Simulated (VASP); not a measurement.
# Atomic motion in the optical modes of P

P (space group Cmce, No. 64). The arrows show how the atoms move in one of the vibrations at the zone centre; half a period later all arrows turn round. Modes computed with LDA in VASP (10 × 10 × 8 k-points), at the computed lattice constants.

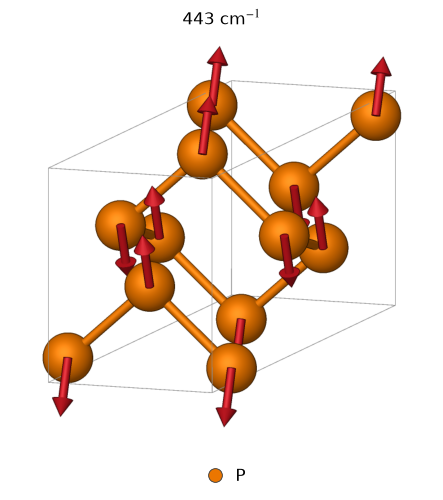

The mode at 443 cm⁻¹.

The run (VASP, DFPT phonons, LDA, P, 4 atoms, k-mesh 10×10×8, cutoff 450 eV) took 4.8 min on 8 MPI ranks of Intel Xeon Platinum 8259CL at 2.50GHz (Skylake/Cascade Lake), shared host.
